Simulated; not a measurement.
# Al (Fm-3m) as a conductor: channels at the Fermi level, part 2 of 2

Wanted: the ballistic conductance of Al (Fm-3m) along low-index directions, as a figure of merit for narrow wires.

unnamed code; plane-wave DFT, PBE, JTH PAW files; ballistic transport by layer matching (Landauer), zero bias.

So far, lead conductance per cell (G₀): step 3 (current along the normal of (100)) 1.62.

## (4) Current along the normal of (110)

The cell is set up so that its first two vectors span the (110) plane. A perfect crystal passes every channel, so the count of right-moving states at the Fermi level is the result.

This run holds the same structure in another cell (b 2.864 → 4.050 Å, c 4.050 → 2.864 Å).

input.yaml reads:

```yaml
crystal:
  lattice:
    - [2.8635066922, 0.0, 0.0]
    - [0.0, 4.04961, 0.0]
    - [0.0, 0.0, 2.8635066922]
  atoms:
    - { symbol: Al, position: [0.0, 0.0, 0.0] }
    - { symbol: Al, position: [0.5, 0.5, 0.5] }
hamiltonian:
  xc: pbe
  pseudopotentials: { kind: paw, source: jth }
scf:
  occupations: { method: fermi_dirac, width: 0.1 }
kpoints:
  mp_grid: { grid: [14, 10, 14] }
output:
  transmission:
    leads: [[0, 0]]
    kmesh: [28, 20]
    e_range: [-0.27, 0.27]
    de: 0.036
```

On the command line:

```
$ dft run input.yaml --threads 2 --pin off --max-ram 4096MiB --backend cpu --events-out ev --progress --plain --runs-dir out
```

Numbers of over 12 decimals in the logs are rounded to 6 here.

Log:

```text
[...]
Crystal: 2 atoms, lattice volume = 33.205 Å³
Basis set: ecut = 570 eV, 1055 PW (Γ)
Bands: 7, of which v1, the nominal top of the filled ones, is band 3 counted from 1 (2 counted from 0)
Symmetry: 32 space group operations
[...]
k-points: 216 of 1960
[...]
SCF iter   1: F=—  HF=-1074.936015 eV  |F-HF|=—  |Δ(HF+E_count)|=         —  Δρ=2.18e-2  dr2=1.52e-1  ethr=3.10e-3  ⟨swp⟩=8.5  Hψ=19531  notcnv=0
[...]
SCF iter   6: F=-1074.903543 eV  HF=-1074.903543 eV  |F-HF|=4.35e-10  |Δ(HF+E_count)|=   4.96e-8  Δρ=1.74e-6  dr2=1.07e-9  ethr=1.67e-9  ⟨swp⟩=4.6  Hψ=9003  notcnv=0
SCF 1 converged in 6 iterations: F = -1074.903543 eV  dr2 = 1.07e-9
[...]
transmission: 85 of 825 steps passed
transmission: 165 of 825 steps passed
[...]
transmission: 825 of 825 steps passed
SCF converged after 6 iterations
Free energy (F): -1074.903543 eV
[...]
Internal energy: -1074.875434 eV  (E = F + TS)
E sigma→0 (E₀):  -1074.889488 eV
Entropy (-TS):   -0.028109 eV (-14.055 meV/atom)
Fermi energy:    7.882324 eV
[...]
--- Band table (eV; the first three rows and the last of 216) ---
[...]
--- Transmission ---
  basis      : 137 plane waves across, 5 finite elements along
  points     : 165, standing for a mesh of 28 x 20
[...]
crystal 0  : Al2, at the sites [0, 0], period 2.8635 Å: whole cells are its period
[...]
filled         : 3.1 meV over the level at which it is neutral
    channels       : 2.212500e0 a spin
[...]
slowest decay  : 0.0128 /Å at (0.5000, 0.4000)
```

Elapsed: 2.8 min, on 2 threads of Arm Neoverse V2, shared host; peak memory 0.33 GiB.

This step gave:

```yaml
cell_area: 11.60 Å²
ballistic_conductance_of_the_lead: 1.47e15 S/m²
estimated_errors_of_the_lead_s_conductance: 0, 5.6, 0.1 % (band edges, k-mesh, distance from neutral)
lead_conductance_per_cell: 2.202 G₀
```

Per spin. Table of open channels, zone mean, lead by energy, zero at the Fermi level:

```csv
energy (eV),"open channels, zone mean, lead"
-0.270,2.07
-0.234,2.09
-0.198,2.11
-0.162,2.09
-0.126,2.12
-0.090,2.16
-0.054,2.17
-0.018,2.19
0.018,2.21
0.054,2.23
0.090,2.23
0.126,2.24
0.162,2.23
0.198,2.28
0.234,2.29
0.270,2.27
```

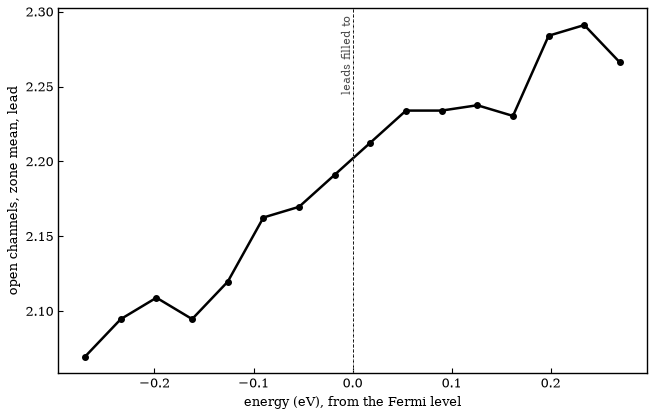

Open channels, zone mean, lead, plotted against energy.

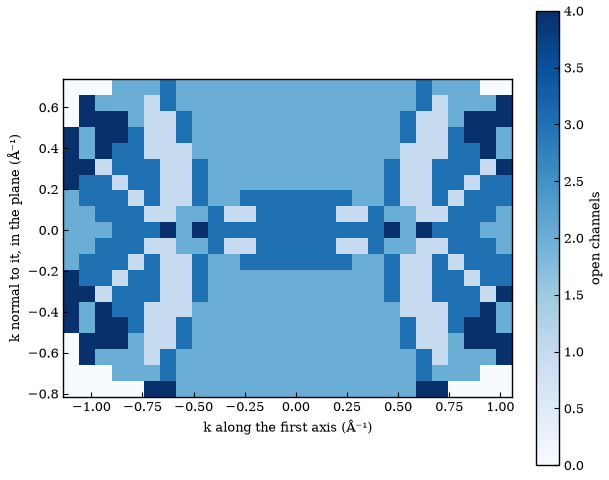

Open channels over k1 and k2. At -0.0180 eV from the Fermi level (the log's summary may quote the solved energy on the other side of it).

K parallel (0, 0); listed up to 1.5 Å⁻¹. The Im kz of the slowest decaying states by energy, zero at the Fermi level:

```csv
energy (eV),decay 1 (Å⁻¹),decay 2 (Å⁻¹)
-0.270,1.35,1.38
-0.234,1.35,1.37
-0.198,1.35,1.37
-0.162,1.34,1.37
-0.126,1.34,1.36
-0.090,1.33,1.36
-0.054,1.33,1.36
-0.018,1.32,1.35
0.018,1.32,1.35
0.054,1.32,1.35
0.090,1.31,1.34
0.126,1.31,1.34
0.162,1.30,1.34
0.198,1.30,1.33
0.234,1.29,1.33
0.270,1.29,1.33
```

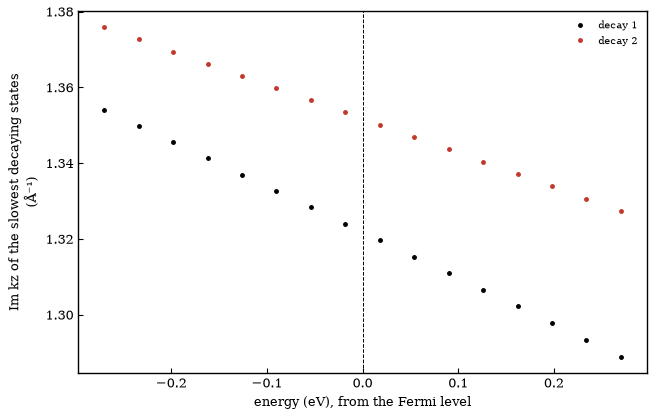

Im kz of the slowest decaying states, plotted against energy.

The ballistic conductance of the lead is 1.5e15 S/m², 4.2 % under the 1.5e15 S/m² of the last finished run, within the error estimates, leads' steps apart, of 4.9 and 5.6 %.

## (5) Current along the normal of (111)

System of this step: Al. It takes space group Fm-3m (No. 225, cubic). Conventional cell: a = 4.050 Å, b = 4.050 Å, c = 4.050 Å, α = 90.00°, β = 90.00°, γ = 90.00°. Nearest to Al lie 12 Al at 2.86 Å. built on the (1 1 1) plane.

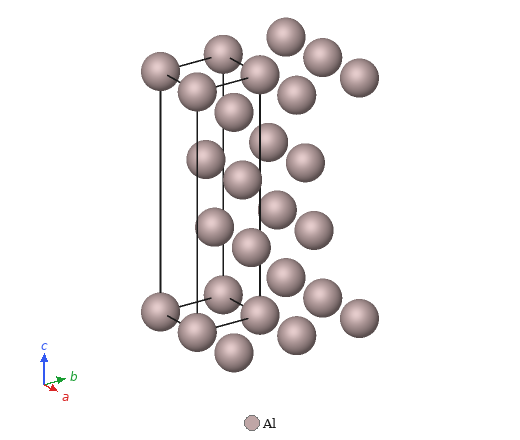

The cell of this step (aluminium light grey). 2×2×1 cells are drawn. Some periodic images of atoms are drawn too.

input.yaml, the sections that differ from step 4:

```yaml
crystal:
  lattice:
    - [2.8635066922, 0.0, 0.0]
    - [-1.4317533461, 2.4798695393, 0.0]
    - [0.0, 0.0, 7.0141302708]
  atoms:
    - { symbol: Al, position: [0.0, 0.0, 0.0] }
    - { symbol: Al, position: [0.3333333333, 0.6666666667, 0.3333333333] }
    - { symbol: Al, position: [0.6666666667, 0.3333333333, 0.6666666667] }
kpoints:
  mp_grid: { grid: [16, 16, 6] }
output:
  transmission:
    leads: [[0, 0]]
    kmesh: [34, 34]
    e_range: [-0.27, 0.27]
    de: 0.036
# hamiltonian, scf: as in step 4
```

Log:

```text
[...]
Crystal: 3 atoms, lattice volume = 49.808 Å³
Basis set: ecut = 570 eV, 1563 PW (Γ)
Bands: 9, of which v1, the nominal top of the filled ones, is band 5 counted from 1 (4 counted from 0)
Symmetry: 36 space group operations
[...]
k-points: 162 of 1536
[...]
SCF iter   1: F=—  HF=-1612.418312 eV  |F-HF|=—  |Δ(HF+E_count)|=         —  Δρ=2.18e-2  dr2=2.27e-1  ethr=3.10e-3  ⟨swp⟩=10.5  Hψ=18147  notcnv=0
[...]
SCF iter   5: F=-1612.369366 eV  HF=-1612.369366 eV  |F-HF|=3.35e-9  |Δ(HF+E_count)|=   5.23e-6  Δρ=1.33e-5  dr2=6.61e-8  ethr=1.11e-9  ⟨swp⟩=4.9  Hψ=9473  notcnv=0
SCF 1 converged in 5 iterations: F = -1612.369366 eV  dr2 = 6.61e-8
[...]
transmission: 144 of 1368 steps passed
transmission: 276 of 1368 steps passed
[...]
transmission: 1368 of 1368 steps passed
SCF converged after 5 iterations
Free energy (F): -1612.369366 eV
[...]
Internal energy: -1612.332608 eV  (E = F + TS)
E sigma→0 (E₀):  -1612.350987 eV
Entropy (-TS):   -0.036758 eV (-12.253 meV/atom)
Fermi energy:    7.888796 eV
[...]
--- Band table (eV; the first three rows and the last of 162) ---
[...]
--- Transmission ---
  basis      : 85 plane waves across, 12 finite elements along
  points     : 114, standing for a mesh of 34 x 34
[...]
crystal 0  : Al3, at the sites [0, 0], period 7.0141 Å: whole cells are its period
[...]
filled         : 4.5 meV over the level at which it is neutral
    channels       : 1.371107e0 a spin
[...]
slowest decay  : 0.0668 /Å at (0.2941, 0.2941)
```

Elapsed: 1.8 min, on 2 threads; peak memory 0.36 GiB.

This step gave:

* free energy: -1612.3694 eV
* energy at zero smearing: -1612.3510 eV
* Fermi energy: 7.889 eV
* cell area: 7.101 Å²
* ballistic conductance of the lead: 1.48e15 S/m²
* estimated errors of the lead's conductance: 0, 3.1, 0.2 % (band edges, k-mesh, distance from neutral)
* lead conductance per cell: 1.353 G₀

Per spin. Open channels, zone mean, lead against energy, zero at the Fermi level:

```csv
energy (eV),"open channels, zone mean, lead"
-0.270,1.27
-0.234,1.29
-0.198,1.31
-0.162,1.30
-0.126,1.30
-0.090,1.29
-0.054,1.32
-0.018,1.34
0.018,1.37
0.054,1.37
0.090,1.38
0.126,1.42
0.162,1.40
0.198,1.41
0.234,1.41
0.270,1.45
```

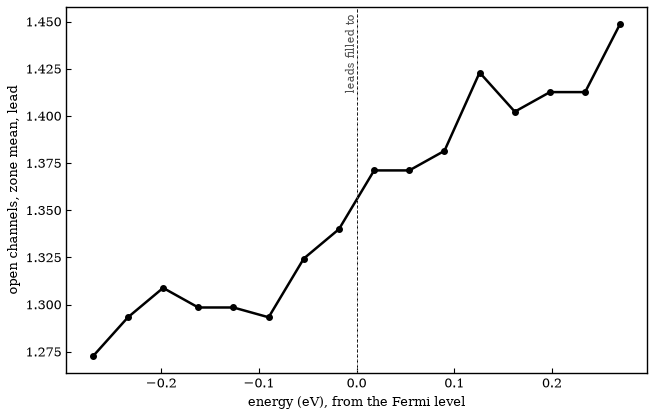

Open channels, zone mean, lead against energy.

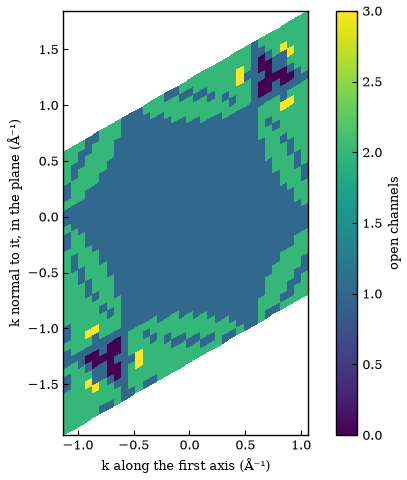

Open channels over k1 and k2. At -0.0180 eV from the Fermi level (the log's summary may quote the solved energy on the other side of it).

The ballistic conductance of the lead is 1.5e15 S/m², 0.39 % over the 1.5e15 S/m² of the last finished run, within the error estimates, leads' steps apart, of 5.6 and 3.1 %.

## (6) Figures of merit

This step: plane-wave DFT, PBE, JTH PAW files; ballistic transport by layer matching (Landauer), zero bias; Drude sums at 300 K from the states by energy.

Numbers from this step:

- neutral level: 0.01739 eV from the run's Fermi level
- DOS at the Fermi level: 0.4096 states/eV a cell
- DOS at the Fermi level per atom: 0.4096 states/eV an atom
- plasma energies: 12.47, 12.47, 12.47 eV
- r.m.s. Fermi speed: 1553235 m/s
- resistivity × relaxation time, principal values: 3.15e-22, 3.15e-22, 3.15e-22 Ω m s
- resistivity × relaxation time: 3.15e-22 Ω m s

Conductivity over relaxation time, 300 K, Cartesian axes of the cell (S/(m s)):

```
3178550000000000065536                   -407                   -407
                  -407 3178550000000000065536                    407
                  -407                    407 3178550000000000065536
```

Density of states, thermal kernel of 300 K against energy, zero at the neutral level; read off at these points:

```csv
energy (eV),"density of states, thermal kernel of 300 K (states/eV a cell)"
-1.40,0.369
-1.20,0.380
-1.00,0.391
-0.85,0.403
-0.80,0.399
-0.60,0.381
-0.40,0.382
-0.20,0.392
0.00,0.410
0.20,0.419
0.40,0.421
0.60,0.422
0.80,0.422
1.00,0.421
1.20,0.428
1.40,0.434
```

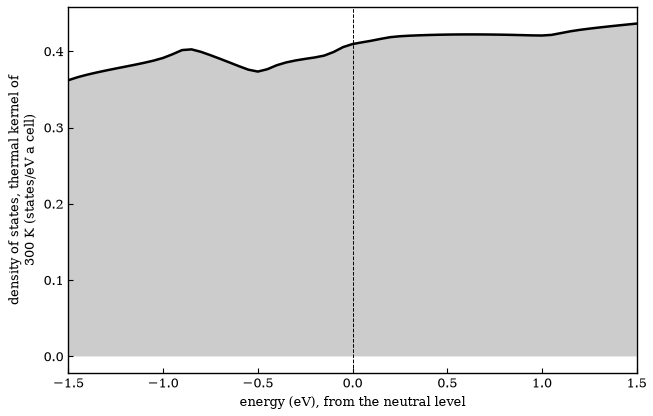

Density of states, thermal kernel of 300 K against energy.

The squared plasma energy, xx = yy = zz by chemical potential, zero at the neutral level:

```csv
chemical potential (eV),"squared plasma energy, xx = yy = zz (eV²)"
-1.4,134
-1.2,139
-1.0,144
-0.8,148
-0.6,148
-0.4,147
-0.2,149
0.0,156
0.2,163
0.4,170
0.6,176
0.8,181
1.0,185
1.2,189
1.4,195
```

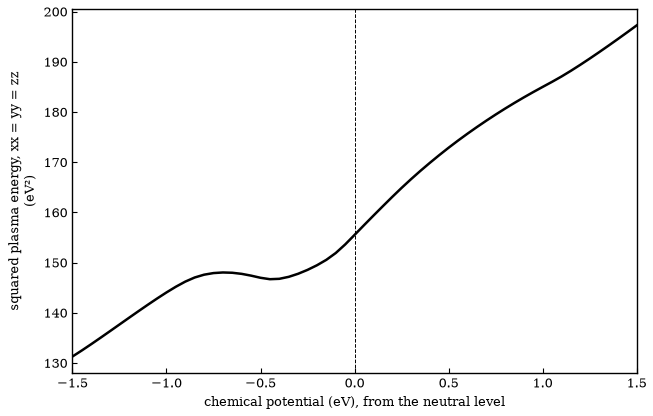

Squared plasma energy, xx = yy = zz, plotted against chemical potential.

The last column is rho x lambda for a spherical Fermi surface alone. Sharvin, by row:

```csv
run,G per area (S/m²),0.75 / (G per area) (Ω m²)
hkl100,1.53e15,4.89e-16
hkl110,1.47e15,5.10e-16
hkl111,1.48e15,5.08e-16
```

## (7) Current along the normal of (100), with changed settings

This step: plane-wave DFT, PBE, JTH PAW files; ballistic transport by layer matching (Landauer), zero bias; changed: output.transmission.e_range = [-80, 80], output.transmission.de = 5, scf.max_iter = 100.

System of this step: Al. It takes space group Fm-3m (No. 225, cubic). Conventional cell: a = 4.050 Å, b = 4.050 Å, c = 4.050 Å, α = 90.00°, β = 90.00°, γ = 90.00°. Al has 12 Al at 2.86 Å nearest. built on the (1 0 0) plane.

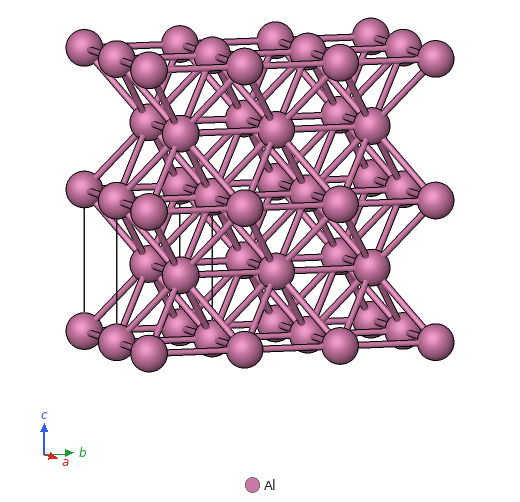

The cell of this step (aluminium pink). 2×3×2 cells are drawn. Some periodic images of atoms are drawn too.

input.yaml reads:

```yaml
crystal:
  lattice:
    - [2.8635066922, 0.0, 0.0]
    - [0.0, 2.8635066922, 0.0]
    - [0.0, 0.0, 4.04961]
  atoms:
    - { symbol: Al, position: [0.0, 0.0, 0.0] }
    - { symbol: Al, position: [0.5, 0.5, 0.5] }
hamiltonian:
  xc: pbe
  pseudopotentials: { kind: paw, source: jth }
scf:
  occupations: { method: fermi_dirac, width: 0.1 }
  max_iter: 100
kpoints:
  mp_grid: { grid: [14, 14, 10] }
output:
  transmission: { leads: [[0, 0]], kmesh: [28, 28], e_range: [-80, 80], de: 5 }
```

Log:

```text
Error: inconsistent input (output.transmission.e_range, basis.ecutwfc): energies over 71 eV from the Fermi level are not served at this cutoff: ask for nearer ones, or raise it
```

Elapsed: 0.03 s, on 2 threads; peak memory 0.075 GiB.

The program refused the input before any cycle.

The program's message: “Error: inconsistent input (output.transmission.e_range, basis.ecutwfc): energies over 71 eV from the Fermi level are not served at this cutoff: ask for nearer ones, or raise it”

The change that led to it: output.transmission.e_range = [-80, 80] and output.transmission.de = 5.

## (8) Summary of results

```json
{
 "Sharvin conductance along the normal of (100)": "1.5e15 S/m²",
 "Sharvin conductance along the normal of (110)": "1.5e15 S/m²",
 "Sharvin conductance along the normal of (111)": "1.5e15 S/m²",
 "DOS at the Fermi level per atom": "0.410 states/eV an atom",
 "r.m.s. Fermi speed": "1.6e6 m/s",
 "resistivity × relaxation time": "3.1e-22 Ω m s"
}
```

In words: Al (Fm-3m) conducts ballistically at 1.5 to 1.5×10¹⁵ S/m², above copper's free-electron value, G0 k_F²/4π = 1.14×10¹⁵ S/m² for k_F = 1.36 Å⁻¹. The mean over these directions is 1.5×10¹⁵ S/m²; for a spherical Fermi surface 3/(4 G/A) would give ρλ = 5.0×10⁻¹⁶ Ω m², and narrow wires want a small ρλ. The best direction conducts 4.3 % more than the worst; with an error estimate of up to 5.6 % on each value, that isn't resolved. With the measured resistivity, 2.733 µΩ cm at 300 K (CRC Handbook of Chemistry and Physics, 84th ed., 2003, Electrical Resistivity of Pure Metals), ρτ gives a relaxation time of 12 fs and a mean free path near 18 nm. A ballistic conductance counts channels; it says nothing of how often electrons scatter.

[Logs are printed without paths, hosts, clocks, repeated set-up lines and the standing remarks that a program may print on its own settings, such as how far it seeks lower states.]

[Hosts, paths, dates, database ids (printed as entryN), source tags and the programs' standing remarks are cut or masked in the printed files.]
